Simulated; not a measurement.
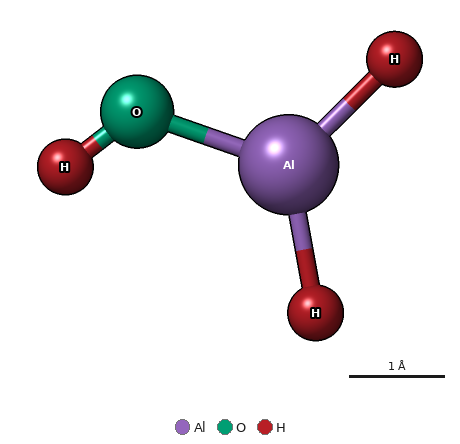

The structure as given in the input (ball-and-stick view, seen on its broad side). Sticks mark near contacts.

AlH3O: single-point calculation

- system: AlH3O
- method: RKS CAM-B3LYP-D4/def2-TZVPP

The geometry comes from this level: PBE0-D4/def2-TZVP.

The input:
```yaml
crystal:
  periodic: [false, false, false]
  atoms:
    - {symbol: Al, position_ang: [0.367258, -1.574251, 0.202038]}
    - {symbol: O, position_ang: [0.833780, -0.809933, -1.238014]}
    - {symbol: H, position_ang: [-0.887324, -2.542883, 0.204585]}
    - {symbol: H, position_ang: [1.246087, -1.252650, 1.471239]}
    - {symbol: H, position_ang: [0.375268, -0.931002, -2.067736]}
basis:
  gaussian: {orbitals: def2-TZVPP}
hamiltonian: {xc: {name: CAM-B3LYP}, dispersion: d4}
```

Machine: 4 threads of AMD EPYC, 31 GiB of memory available, shared host.

Launched with:
```bash
dft run in.yaml --threads 4 --pin off --events-out ev --progress --plain --max-ram 9574MiB
```

Output:
```
Functional definition: CAM-B3LYP
  name "CAM-B3LYP"
  cite "Yanai, Tew & Handy, Chem. Phys. Lett. 393, 51 (2004) doi:10.1016/j.cplett.2004.06.011"
  cite "Iikura, Tsuneda, Yanai & Hirao, J. Chem. Phys. 115, 3540 (2001) doi:10.1063/1.1383587"
  cite "Becke, Phys. Rev. A 38, 3098 (1988) doi:10.1103/PhysRevA.38.3098"
  cite "Lee, Yang & Parr, Phys. Rev. B 37, 785 (1988) doi:10.1103/PhysRevB.37.785"
  cite "Vosko, Wilk & Nusair, Can. J. Phys. 58, 1200 (1980) doi:10.1139/p80-159"
  parameter alpha = 0.19
  parameter beta = 0.46
  parameter omega = 0.33/bohr
  parameter ac = 0.81
  # Exact exchange under (alpha + beta erf(omega r))/r, Becke's under what is left of 1/r.
  exchange = (1 - alpha - beta)*b88_x + beta*b88_x_sr(omega) + alpha*exact_x + beta*exact_x_lr(omega)
  correlation = (1 - ac)*vwn5_c + ac*lyp_c
616 factors; their error is unknown
165 factors; integrals over basis functions are off by at most 2.2e-5 eV
mean field evaluation 1: about -8689.4561 eV, gradient 5.7e1 eV
mean field evaluation 2: about -8681.1860 eV, gradient 8.8e1 eV
mean field evaluation 4: about -8694.5896 eV, gradient 5.2e-1 eV
mean field evaluation 8: about -8694.6008 eV, gradient 1.5e-1 eV
mean field -8694.60086741 eV, -319.5206884652 hartree, gradient 1.4e-5 eV, S^2 0.000000; 0 other end points of the search recorded, 0 dependent functions left out
reference -8694.60098017 eV, -319.5206926090 hartree; 12, 12 occupied and 103, 103 virtual orbitals, 616 factors
Total energy: -8694.64015162 eV, -319.5221321333 hartree
```

Summary:

| quantity | value |
| --- | --- |
| outcome | converged |
| total energy | −8694.6402 eV |
| mean-field energy | −8694.6010 eV |
| dispersion energy | −0.0392 eV |
| SCF solution under orbital rotations | stable |
| peak memory | 0.48 GiB |

Time and hardware: the CAM-B3LYP-D4/def2-TZVPP run behind this (5 atoms in its input) took 0.25 s of wall time on 4 threads of AMD EPYC 9R45. The machine was shared, so the time is rough. The program was a development build.
